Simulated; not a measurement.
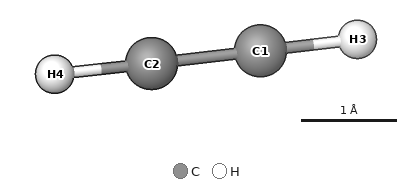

*The input geometry (ball-and-stick view, seen at a tilt; atoms are numbered from 1 in the order of the input).*

Bond lengths as drawn: C–C 1.20 Å and C–H 1.07 Å.

**Single-point calculation of C2H2**

System: C2H2.
Method: RHF-CCSD(T), frozen core/def2-TZVPPD.

The input adds 6 ghost centres (basis functions without nuclei or electrons, not drawn) at the places of a partner molecule, so the energy is that in the basis of the pair. The geometry: rigid move from PBE0-D4/def2-TZVP.

### The program's output
```
Functional definition: HF
  name "HF"
  cite "Fock, Z. Phys. 61, 126 (1930) doi:10.1007/BF01340294"
  parent pbe
  exchange = exact_x
  correlation = 0
1463 factors; integrals over basis functions are off by at most 1.2e-3 eV
mean field evaluation 1: about -2089.7952 eV, gradient 2.4e1 eV
mean field evaluation 2: about -2089.7966 eV, gradient 2.4e1 eV
mean field evaluation 4: about -2091.2488 eV, gradient 1.8e0 eV
mean field evaluation 8: about -2091.2594 eV, gradient 5.1e-5 eV
mean field -2091.25942541 eV, -76.8523663773 hartree, gradient 7.5e-7 eV, S^2 0.000000; 0 other end points of the search recorded, 0 dependent functions left out
2 core orbitals not correlated: weight in the atoms' cores, before any rotation towards them, 1.000 or more for the frozen orbitals, at most 0.000 for the correlated occupied ones
reference -2091.25942541 eV, -76.8523663773 hartree; 5, 5 occupied and 246, 246 virtual orbitals, 1463 factors
second order -8.41553540 eV of doubles, -0.00000000 eV of singles
cycle   1  -8.42624394 eV  change   -1.1e-2 eV  update   7.1e-2
cycle   2  -8.68497683 eV  change   -2.6e-1 eV  update   2.2e-2
cycle   3  -8.74406203 eV  change   -5.9e-2 eV  update   1.1e-2
cycle   4  -8.74682039 eV  change   -2.8e-3 eV  update   3.0e-3
cycle   5  -8.74858836 eV  change   -1.8e-3 eV  update   8.2e-4
cycle   6  -8.74873822 eV  change   -1.5e-4 eV  update   2.1e-4
cycle   7  -8.74879910 eV  change   -6.1e-5 eV  update   5.0e-5
cycle   8  -8.74882889 eV  change   -3.0e-5 eV  update   1.8e-5
cycle   9  -8.74883027 eV  change   -1.4e-6 eV  update   4.8e-6
```

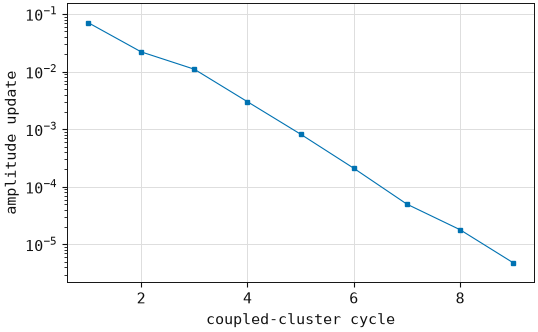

*Convergence of the coupled-cluster equations: amplitude update against the coupled-cluster cycle.*

The residual falls at every step.

```
perturbative correction -0.44447460 eV, -0.0163341403 hartree
Total energy: -2100.45273028 eV, -77.1902140998 hartree
```

This output came from the following input.

### Input
```yaml
crystal:
  periodic: [false, false, false]
  atoms:
    - {symbol: C, position_ang: [-0.308491, 0.607601, 2.693217]}
    - {symbol: C, position_ang: [0.412721, -0.347543, 2.745494]}
    - {symbol: H, position_ang: [-0.947849, 1.458830, 2.647860]}
    - {symbol: H, position_ang: [1.054570, -1.196347, 2.798892]}
basis:
  gaussian:
    orbitals: "def2-TZVPPD.json"
    ghost_atoms:
      - {symbol: C, position_ang: [-0.194633, -0.213440, -1.693299]}
      - {symbol: O, position_ang: [0.731336, 0.618442, -1.039063]}
      - {symbol: H, position_ang: [-0.078481, -0.050215, -2.765783]}
      - {symbol: H, position_ang: [-1.232835, 0.020701, -1.424250]}
      - {symbol: H, position_ang: [-0.018623, -1.278048, -1.491014]}
      - {symbol: H, position_ang: [0.628361, 0.494381, -0.089622]}
correlation: {method: ccsd_t}
```

Launched with:
```bash
dft run in.yaml --threads 4 --pin off --events-out ev --progress --plain --max-ram 9574MiB
```

### Key numbers

| quantity | value |
| --- | --- |
| outcome | converged |
| total energy | −2100.4527 eV |
| mean-field energy | −2091.2594 eV |
| CCSD correlation | −8.7488 eV |
| (T) correction | −0.4445 eV |
| T1 diagnostic | 0.013 |
| SCF solution under orbital rotations | stable |
| hardware | 4 threads of Arm Neoverse V1, 23 GiB of memory available, shared host |
| wall time | 30 s (CPU time 1.9 min) |
| peak memory | 5.5 GiB |
